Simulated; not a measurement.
# Zone-centre vibrations of WS₂

Tungstenite (WS₂, space group P6₃/mmc, No. 194), a = 3.146 Å and c = 12.698 Å. The modes were computed with PBEsol by density-functional perturbation theory on 4 × 4 × 1 wavevectors (a plane-wave cutoff of 420 eV and 12 × 12 × 2 k-points), at the computed lattice constants. Each line is drawn with a width of 10 cm⁻¹, chosen for the plot; the lines are those of transverse modes, and the longitudinal ones of polar modes lie higher.

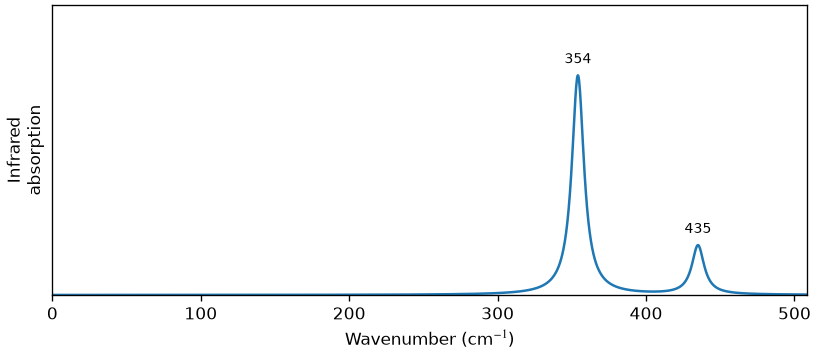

Of the 18 modes at the zone centre three are acoustic. The other 15 lie at ten frequencies. In the infrared spectrum the mode at 354.1 cm⁻¹ stands out.

```
frequency (cm⁻¹)  modes  infrared (strongest = 100)
            19.5      2                           0
            26.2      1                           0
           294.3      2                           0
           295.5      2                           0
           354.1      2                         100
           354.3      2                           0
           414.8      1                           0
           415.9      1                           0
           435.0      1                          22
           436.4      1                           0
```

Its layers are held together partly by dispersion forces, which PBEsol leaves out, so spacings and soft modes between them are uncertain.

The run (DFPT phonons, PBEsol, WS2, 6 atoms, k-mesh 12×12×2, cutoff 420 eV, q-mesh 4×4×1) took 9.4 min on 2 threads of Intel Xeon Platinum 8259CL at 2.50GHz (Skylake/Cascade Lake), shared host.
